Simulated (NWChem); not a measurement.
# SnS (SMILES [S][Sn]): SVWN5/def2-SVP (density fitting with ahlrichs coulomb fitting, core potential)

Aim: a geometry optimisation of SnS. 

The results are computed with NWChem 7.3.0.

**What was measured.**

From Huber and Herzberg, Constants of Diatomic Molecules, for the gas: bond length 2.20903 Å.

The runs below are set against these values where they give the same quantity.

## Step 1: The system as given

SnS: 2 atoms, total charge 0, spin state singlet. As SMILES, `[S][Sn]`. Geometry: the measured bond length. The run starts from this shape.

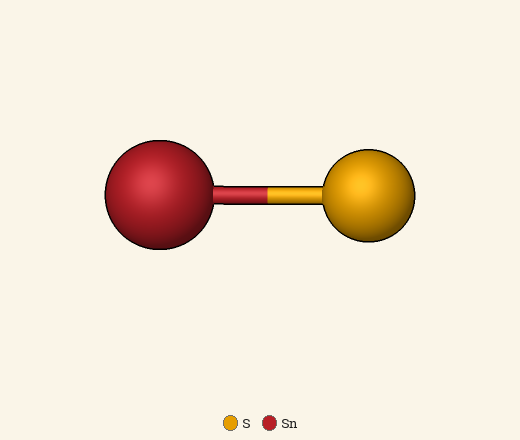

The structure, seen from a chosen angle (sulfur amber, tin red).

## Step 2: A geometry optimisation at SVWN5/def2-SVP (density fitting with ahlrichs coulomb fitting, core potential)

File job.nw:

```
START job
TITLE "SnS"
memory 2200 mb
GEOMETRY units angstroms
   S     0.000000    0.000000    0.000000
   Sn    0.000000    0.000000    2.209026
END
BASIS spherical bse
   * library def2-SVP
END
ECP bse
   Sn library def2-SVP
END
BASIS "cd basis" spherical
   * library "ahlrichs coulomb fitting"
END
DFT
   xc slater vwn_5
   grid fine
   convergence energy 1e-08
   iterations 100
   mulliken
   print low
END
DRIVER
   tight
   maxiter 40
END
TASK dft optimize
```

Run with:

```console
$ nwchem job.nw > job.out
```

Output:

```text
[...]
 Group name             C4v
[...]
 d= 0,ls=0.0,diis     1   -612.4652414235 -6.97D+02  8.32D-02  4.04D+00     0.2
[...]
         Total DFT energy =     -612.679437010444
[...]
@    0    -612.67943701  0.0D+00  0.01096  0.01096  0.00000  0.00000      0.4
[...]
         Total DFT energy =     -612.679611390412
[...]
@    1    -612.67973541 -3.0D-04  0.00034  0.00034  0.01545  0.02675      0.8
[...]
@    5    -612.67973569 -1.2D-09  0.00005  0.00005  0.00004  0.00007      1.7
[...]
         Total DFT energy =     -612.679735692481
[...]
         Total DFT energy =   -612.679735692481
[...]
@    6    -612.67973569  3.5D-10  0.00002  0.00002  0.00003  0.00005      1.9
[...]
 d= 0,ls=0.0,diis     2   -612.6797356924 -1.38D-11  9.34D-07  1.06D-10     2.0
         Total DFT energy =     -612.679735692433
      One electron energy =    -1094.633565355590
           Coulomb energy =      440.970854227315
    Exchange-Corr. energy =      -42.238481774781
 Nuclear repulsion energy =       83.221457210622
[...]
      Total Density - Mulliken Population Analysis
     ---------------------------------------------
    Atom       Charge   Shell Charges
 -----------   ------   -------------------------------------------------------
    1 S   16    16.18   2.00  1.98  1.31  0.62  5.92  1.75  2.58  0.02
    2 Sn  22    21.82   0.46  1.60  1.28  0.57  2.96  3.11  1.14  0.61  9.83  0.25
[...]
         Total DFT energy =   -612.679735692433
[...]
                         DFT ENERGY GRADIENTS
    atom               coordinates                        gradient
                 x          y          z           x          y          z
   1 S       0.000000   0.000000  -3.190077    0.000000   0.000000  -0.000001
   2 Sn      0.000000   0.000000   1.039601    0.000000   0.000000   0.000001
[...]
@    7    -612.67973569  4.8D-11  0.00000  0.00000  0.00001  0.00002      2.1
[...]
      Optimization converged
[...]
@    7    -612.67973569  4.8D-11  0.00000  0.00000  0.00001  0.00002      2.1
[...]
```

Run time: 2.6 s. Hardware: 1 thread of AMD EPYC 9R45 (Zen 5), shared host; peak memory 0.12 GiB.

The path in brief:

```
step  energy from the first frame kept (eV)
   0                                 0.0000
   1                                -0.0081
   2                                -0.0081
   3                                -0.0081
   4                                -0.0081
   5                                -0.0081
   6                                -0.0081
   7                                -0.0081
```

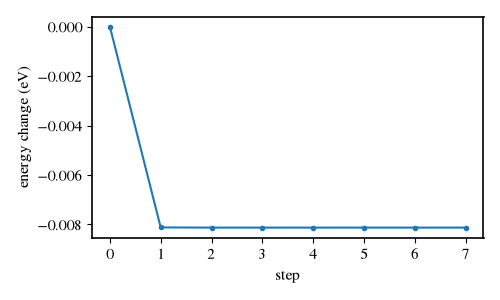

Energy along the run.

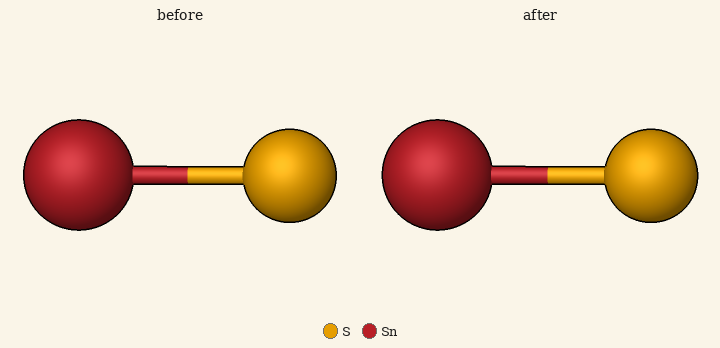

Before and after, at one scale.

After the run. Bond lengths: S1–Sn2 2.238 Å.

## Step 3: Results

Level: SVWN5/def2-SVP (density fitting with ahlrichs coulomb fitting, core potential).

| quantity | value |
| --- | --- |
| total energy at the end | -612.67974 Eh |
| bond length | 2.238 Å |

**Reading.** At the final geometry: Bond lengths: S1–Sn2 2.238 Å. The optimisation took 8 steps and changed the energy by -0.008 eV. The measured bond length is 2.209 Å (Huber and Herzberg, Constants of Diatomic Molecules); the computed value is 0.029 Å (1.3 %) too high.
